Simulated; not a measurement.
## Geometry relaxation of C13H28MoO3 (charge +1) (part 1 of 2)

C13H28MoO3 (Mo(CH)(OtBu)3), charge +1, multiplicity 2, computed with UKS PBE-D4/def2-SVP.

The geometry: PBE-D4/def2-SVP start. Figures and captions count atoms from 1; the log counts them from 0 in places.

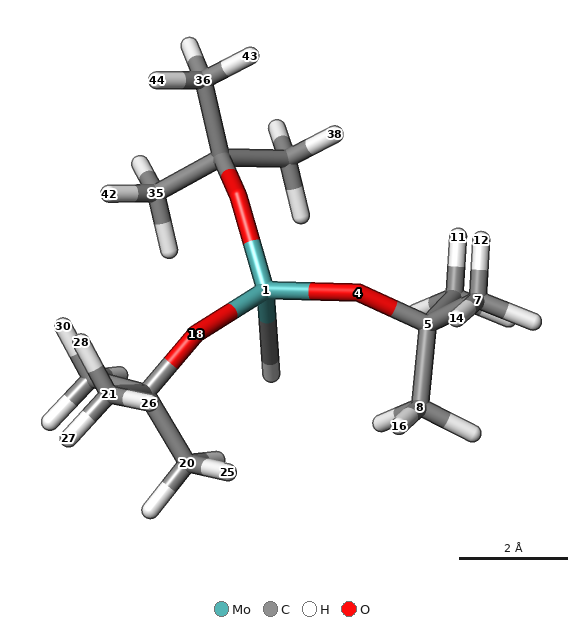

*The input geometry (stick view, seen at a tilt; atoms are numbered from 1 in the order of the input). Sticks mark near contacts.*

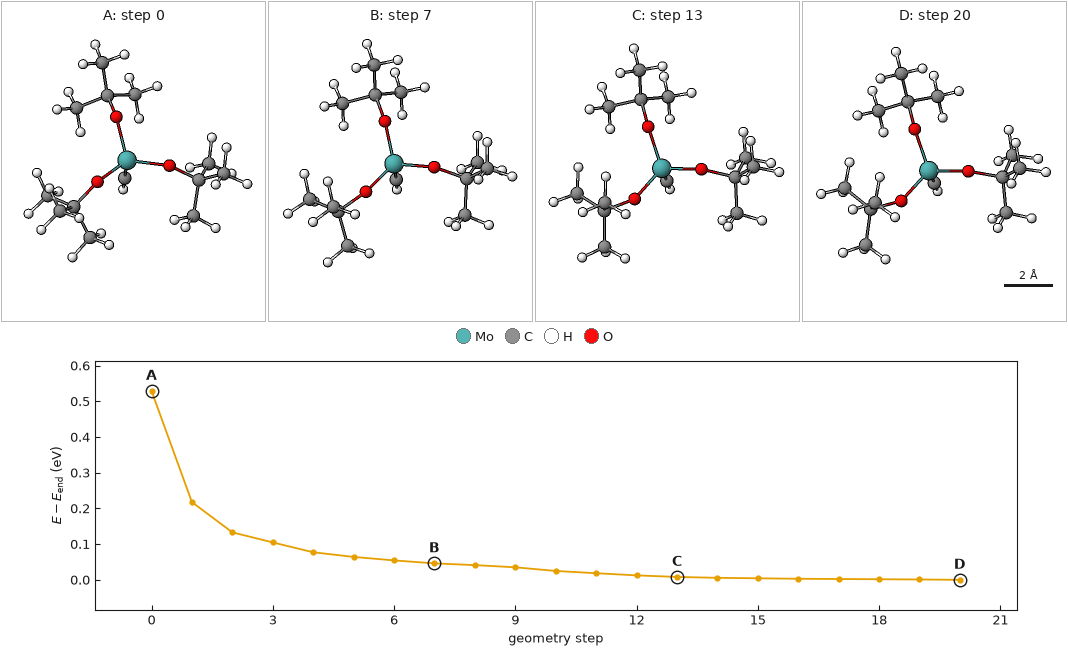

*Frames of the relaxation (ball-and-stick view, seen at a tilt) above the curves, on which the letters mark them (the first geometry is step 0 here and step 1 in the log).*

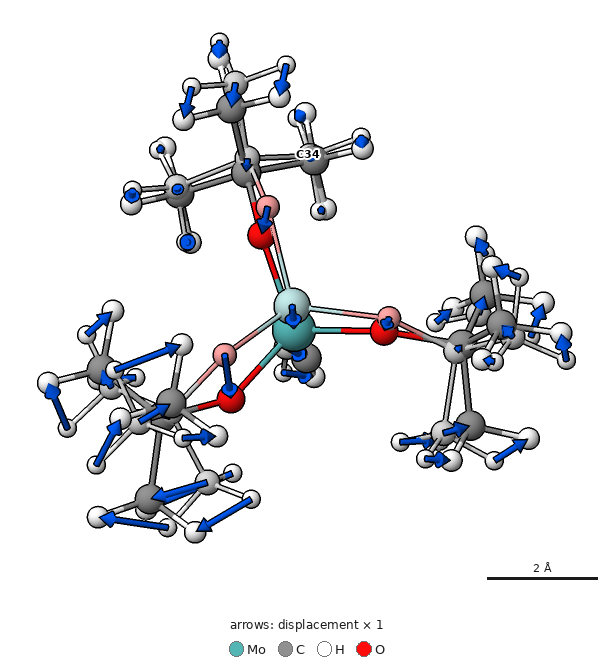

*Start (faint) and end (solid) with the displacements as blue arrows, at true length (ball-and-stick view, seen at a tilt). The two geometries are laid on each other by the best rigid fit.*

The atom that moves furthest after the best rigid fit is H24 (1.71 Å). Largest moves by element: H 1.71 Å, O 1.18 Å, C 1.10 Å, Mo 0.60 Å. Among the contacts that change: Mo1–C2 1.746 → 1.819 Å, Mo1–O18 1.882 → 1.833 Å, O32–C33 1.444 → 1.478 Å, O18–C19 1.444 → 1.466 Å. Among the angles that change: Mo1–O18–C19 138.4° → 149.7°, Mo1–O32–C33 138.2° → 143.7°, O18–Mo1–O32 112.0° → 117.1°. After 20 geometry steps the energy has fallen by 0.529 eV. The largest force component goes from 4.6 to 0.025 eV/Å. (Atoms are counted from 1 in the order of the input.)

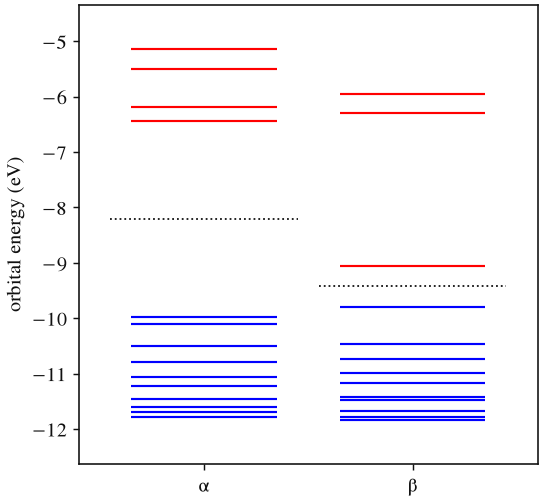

*Orbital energies near the frontier for α and β spins; the dotted line parts filled from empty levels, and levels within 0.02 eV of each other stand side by side.*

α: highest filled −9.98 eV, lowest empty −6.43 eV, 3.55 eV apart; β: highest filled −9.79 eV, lowest empty −9.05 eV, 0.74 eV apart.

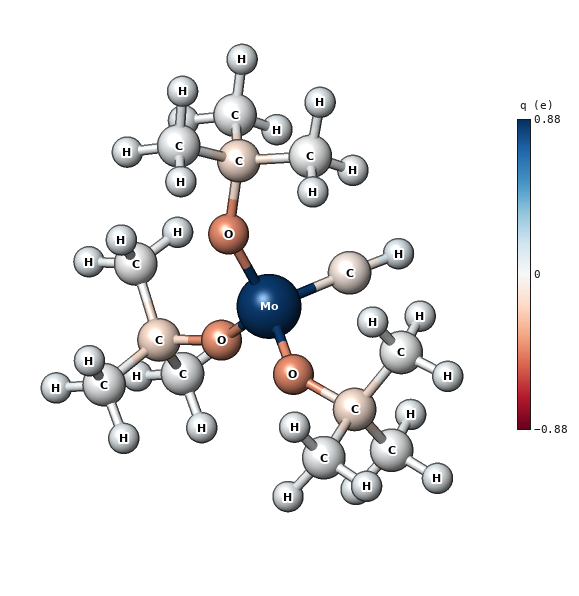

*Mulliken charges, as the colour of each atom (ball-and-stick view, seen at a tilt).*

By element: Mo +0.84, C −0.15 to +0.03, H +0.05 to +0.10 and O −0.41 to −0.39 e.

The input that produced these results follows, with the program's output.

## The input
```yaml
crystal:
  periodic: [false, false, false]
  atoms:
    - {symbol: Mo, position_ang: [0.026620, 0.019037, -0.291963]}
    - {symbol: C, position_ang: [-0.070547, -0.003771, 1.451367]}
    - {symbol: H, position_ang: [-0.132229, -0.018068, 2.552815]}
    - {symbol: O, position_ang: [1.606511, 0.940485, -0.737853]}
    - {symbol: C, position_ang: [2.693824, 1.607210, -0.060186]}
    - {symbol: C, position_ang: [3.408475, 0.594124, 0.842179]}
    - {symbol: C, position_ang: [3.623851, 2.113702, -1.170688]}
    - {symbol: C, position_ang: [2.122119, 2.771071, 0.758554]}
    - {symbol: H, position_ang: [4.268355, 1.062470, 1.362940]}
    - {symbol: H, position_ang: [2.704348, 0.201655, 1.603272]}
    - {symbol: H, position_ang: [3.784552, -0.258635, 0.241528]}
    - {symbol: H, position_ang: [3.993184, 1.264964, -1.779848]}
    - {symbol: H, position_ang: [4.497268, 2.646409, -0.742754]}
    - {symbol: H, position_ang: [3.080517, 2.809679, -1.840200]}
    - {symbol: H, position_ang: [1.410985, 2.386705, 1.517431]}
    - {symbol: H, position_ang: [1.580165, 3.477215, 0.097416]}
    - {symbol: H, position_ang: [2.929096, 3.326737, 1.278237]}
    - {symbol: O, position_ang: [-1.510877, 0.911218, -0.910953]}
    - {symbol: C, position_ang: [-2.710676, 1.500842, -0.364823]}
    - {symbol: C, position_ang: [-2.319375, 2.605377, 0.623730]}
    - {symbol: C, position_ang: [-3.471442, 2.077143, -1.566494]}
    - {symbol: C, position_ang: [-3.522136, 0.398926, 0.328478]}
    - {symbol: H, position_ang: [-3.219646, 3.091740, 1.051271]}
    - {symbol: H, position_ang: [-1.719921, 2.178561, 1.452848]}
    - {symbol: H, position_ang: [-1.710088, 3.379997, 0.115482]}
    - {symbol: H, position_ang: [-2.854832, 2.840442, -2.081517]}
    - {symbol: H, position_ang: [-4.420718, 2.550632, -1.243424]}
    - {symbol: H, position_ang: [-3.707655, 1.274806, -2.293381]}
    - {symbol: H, position_ang: [-2.936481, -0.035382, 1.163881]}
    - {symbol: H, position_ang: [-3.761340, -0.411730, -0.389280]}
    - {symbol: H, position_ang: [-4.473504, 0.799231, 0.734211]}
    - {symbol: O, position_ang: [0.073035, -1.776790, -0.854700]}
    - {symbol: C, position_ang: [0.060148, -3.092290, -0.258443]}
    - {symbol: C, position_ang: [1.292359, -3.234989, 0.643282]}
    - {symbol: C, position_ang: [-1.235566, -3.258404, 0.544601]}
    - {symbol: C, position_ang: [0.114595, -4.078251, -1.432787]}
    - {symbol: H, position_ang: [1.335469, -4.243737, 1.101919]}
    - {symbol: H, position_ang: [2.219682, -3.076981, 0.056418]}
    - {symbol: H, position_ang: [1.258387, -2.478876, 1.453355]}
    - {symbol: H, position_ang: [-1.278354, -2.503534, 1.355313]}
    - {symbol: H, position_ang: [-1.295749, -4.268681, 0.997873]}
    - {symbol: H, position_ang: [-2.117359, -3.115662, -0.112228]}
    - {symbol: H, position_ang: [1.034372, -3.916128, -2.028977]}
    - {symbol: H, position_ang: [-0.759447, -3.932456, -2.098074]}
    - {symbol: H, position_ang: [0.110077, -5.126030, -1.069861]}
basis:
  gaussian: {orbitals: def2-SVP}
total_charge: 1
magnetization: {spin_polarized: true, initial_magnetization: 1}
hamiltonian: {xc: pbe, dispersion: d4}
scf: {lower_state_search: "off"}
output: {orbitals: {seedname: orbitals}}
relax: {f_tol: 0.03, max_steps: 70}
```

Launch command:
```bash
dft run in.yaml --threads 2 --pin off --events-out ev --progress --plain --max-ram 32768MiB --backend cuda --devices 0, --max-vram 18GiB
```

## Log
```
Functional definition: PBE
  name "PBE"
  cite "Perdew, Burke & Ernzerhof, Phys. Rev. Lett. 77, 3865 (1996) doi:10.1103/PhysRevLett.77.3865"
  parent pbe
  parameter kappa = 0.804
  parameter beta = 0.06672455060314922
  exchange = pbe_x(kappa = kappa, mu = beta*pi^2/3)
  correlation = pbe_c(beta = beta)
these checks for a lower state are left out or cut short: stability, starts, cluster_reference, orbital_swaps, neighbouring_geometries, increment
4410 factors; their error is unknown
mean field evaluation 1: about -21833.3660 eV, gradient 1.1e2 eV
mean field evaluation 2: about -21439.3858 eV, gradient 2.8e2 eV
mean field evaluation 4: about -21887.8589 eV, gradient 2.7e1 eV
mean field evaluation 8: about -21890.0596 eV, gradient 1.3e1 eV
mean field evaluation 16: about -21890.6374 eV, gradient 5.8e0 eV
mean field -21890.64620791 eV, -804.4664101279 hartree, gradient 2.2e-6 eV, S^2 0.754062; 0 other end points of the search recorded, 0 dependent functions left out
the calculation of the forces begins
reference -21890.64628630 eV, -804.4664130084 hartree; 72, 71 occupied and 323, 324 virtual orbitals, 4410 factors
relax step   1: F+E_penalty+E_count = -21892.02387437 eV  Δ(F+E_penalty+E_count) = +0.000e0 eV  max|allowed force component| = 4.585e0 eV/Å  Δτ_max = 0.0000 Å  (76 SCF iters, accepted)
these checks for a lower state are left out or cut short: stability, starts, cluster_reference, orbital_swaps, neighbouring_geometries, increment
4410 factors; their error is unknown
mean field evaluation 32: about -21890.9639 eV, gradient 3.5e-2 eV
mean field -21890.96393534 eV, -804.4780863953 hartree, gradient 1.5e-6 eV, S^2 0.755339; 0 other end points of the search recorded, 0 dependent functions left out
[... from here on the field's lines of each further geometry are left out, up to the last ...]
relax step   2: F+E_penalty+E_count = -21892.33531191 eV  Δ(F+E_penalty+E_count) = -3.114e-1 eV  max|allowed force component| = 1.155e0 eV/Å  Δτ_max = 0.0854 Å  (43 SCF iters, accepted)
relax step   3: F+E_penalty+E_count = -21892.42000402 eV  Δ(F+E_penalty+E_count) = -8.469e-2 eV  max|allowed force component| = 4.100e-1 eV/Å  Δτ_max = 0.1524 Å  (36 SCF iters, accepted)
relax step   4: F+E_penalty+E_count = -21892.44813787 eV  Δ(F+E_penalty+E_count) = -2.813e-2 eV  max|allowed force component| = 3.167e-1 eV/Å  Δτ_max = 0.1127 Å  (34 SCF iters, accepted)
relax step   5: F+E_penalty+E_count = -21892.47575767 eV  Δ(F+E_penalty+E_count) = -2.762e-2 eV  max|allowed force component| = 1.788e-1 eV/Å  Δτ_max = 0.1952 Å  (40 SCF iters, accepted)
relax step   6: F+E_penalty+E_count = -21892.48875400 eV  Δ(F+E_penalty+E_count) = -1.300e-2 eV  max|allowed force component| = 2.027e-1 eV/Å  Δτ_max = 0.1240 Å  (31 SCF iters, accepted)
relax step   7: F+E_penalty+E_count = -21892.49853528 eV  Δ(F+E_penalty+E_count) = -9.781e-3 eV  max|allowed force component| = 1.671e-1 eV/Å  Δτ_max = 0.1036 Å  (34 SCF iters, accepted)
relax step   8: F+E_penalty+E_count = -21892.50682619 eV  Δ(F+E_penalty+E_count) = -8.291e-3 eV  max|allowed force component| = 1.602e-1 eV/Å  Δτ_max = 0.1441 Å  (30 SCF iters, accepted)
relax step   9: F+E_penalty+E_count = -21892.51172670 eV  Δ(F+E_penalty+E_count) = -4.901e-3 eV  max|allowed force component| = 2.051e-1 eV/Å  Δτ_max = 0.1218 Å  (33 SCF iters, accepted)
relax step  10: F+E_penalty+E_count = -21892.51783437 eV  Δ(F+E_penalty+E_count) = -6.108e-3 eV  max|allowed force component| = 2.000e-1 eV/Å  Δτ_max = 0.0841 Å  (33 SCF iters, accepted)
relax step  11: F+E_penalty+E_count = -21892.52811340 eV  Δ(F+E_penalty+E_count) = -1.028e-2 eV  max|allowed force component| = 2.124e-1 eV/Å  Δτ_max = 0.1708 Å  (32 SCF iters, accepted)
relax step  12: F+E_penalty+E_count = -21892.53440437 eV  Δ(F+E_penalty+E_count) = -6.291e-3 eV  max|allowed force component| = 1.416e-1 eV/Å  Δτ_max = 0.0755 Å  (33 SCF iters, accepted)
relax step  13: F+E_penalty+E_count = -21892.54046014 eV  Δ(F+E_penalty+E_count) = -6.056e-3 eV  max|allowed force component| = 1.459e-1 eV/Å  Δτ_max = 0.0636 Å  (26 SCF iters, accepted)
relax step  14: F+E_penalty+E_count = -21892.54486899 eV  Δ(F+E_penalty+E_count) = -4.409e-3 eV  max|allowed force component| = 8.731e-2 eV/Å  Δτ_max = 0.0991 Å  (33 SCF iters, accepted)
relax step  15: F+E_penalty+E_count = -21892.54726298 eV  Δ(F+E_penalty+E_count) = -2.394e-3 eV  max|allowed force component| = 8.835e-2 eV/Å  Δτ_max = 0.1226 Å  (32 SCF iters, accepted)
relax step  16: F+E_penalty+E_count = -21892.54868974 eV  Δ(F+E_penalty+E_count) = -1.427e-3 eV  max|allowed force component| = 6.608e-2 eV/Å  Δτ_max = 0.0306 Å  (26 SCF iters, accepted)
relax step  17: F+E_penalty+E_count = -21892.54993229 eV  Δ(F+E_penalty+E_count) = -1.243e-3 eV  max|allowed force component| = 3.929e-2 eV/Å  Δτ_max = 0.0542 Å  (30 SCF iters, accepted)
relax step  18: F+E_penalty+E_count = -21892.55063595 eV  Δ(F+E_penalty+E_count) = -7.037e-4 eV  max|allowed force component| = 2.338e-2 eV/Å  Δτ_max = 0.0629 Å  (30 SCF iters, accepted)
relax step  19: F+E_penalty+E_count = -21892.55129969 eV  Δ(F+E_penalty+E_count) = -6.637e-4 eV  max|allowed force component| = 2.093e-2 eV/Å  Δτ_max = 0.0911 Å  (30 SCF iters, accepted)
the calculation of the forces begins
reference -21891.20817497 eV, -804.4870620364 hartree; 72, 71 occupied and 323, 324 virtual orbitals, 4410 factors
relax step  20: F+E_penalty+E_count = -21892.55191833 eV  Δ(F+E_penalty+E_count) = -6.186e-4 eV  max|allowed force component| = 2.308e-2 eV/Å  Δτ_max = 0.0381 Å  (26 SCF iters, accepted)
these checks for a lower state are left out or cut short: stability, starts, cluster_reference, orbital_swaps, neighbouring_geometries, increment
4410 factors; their error is unknown
mean field -21891.20904408 eV, -804.4870939756 hartree, gradient 2.0e-6 eV, S^2 0.758287; 0 other end points of the search recorded, 0 dependent functions left out
the calculation of the forces begins
reference -21891.20912342 eV, -804.4870968913 hartree; 72, 71 occupied and 323, 324 virtual orbitals, 4410 factors
```

The PBE-D4/def2-SVP relaxation behind this (45 atoms in its input) needed 1.9 min of wall time on one NVIDIA H100 GPU, with 2 threads of AMD EPYC 7R13. The host and GPU were shared, so the time is rough. The program was a development build.
